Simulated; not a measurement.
# Structure of SrZn₂As₂

SrZn₂As₂ in the trigonal space group P3̄m1; a = 4.196 Å and c = 7.234 Å. Cell and atoms were relaxed with r²SCAN with rVV10 dispersion.

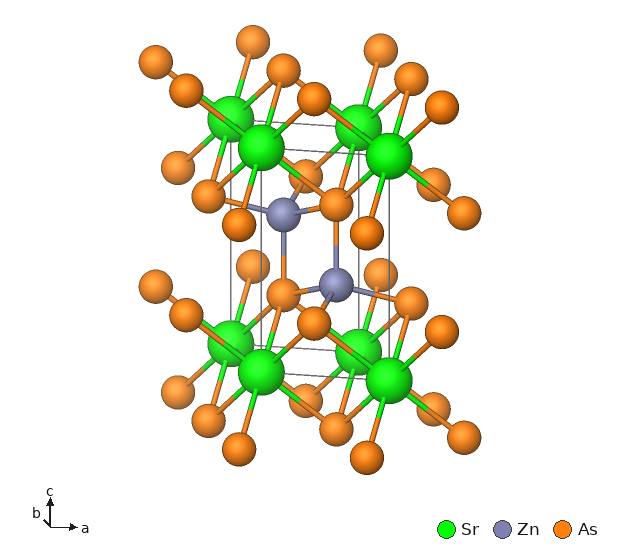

The frame is the conventional cell. Atoms beyond the cell are drawn where they complete the neighbours of those inside.

**By how many As atoms is Sr surrounded, and in which shape?** Six As, at the corners of an octahedron, 3.12 Å away.

**How many As atoms surround each Zn, and how are they arranged?** Four As, at the corners of a tetrahedron, 2.53–2.58 Å away.

Run time: 48 s on 4 threads of Arm Neoverse V1, shared host (cell relaxation, r2SCAN+rVV10, SrZn2As2, 5 atoms, k-mesh 9×9×4, cutoff 500 eV).
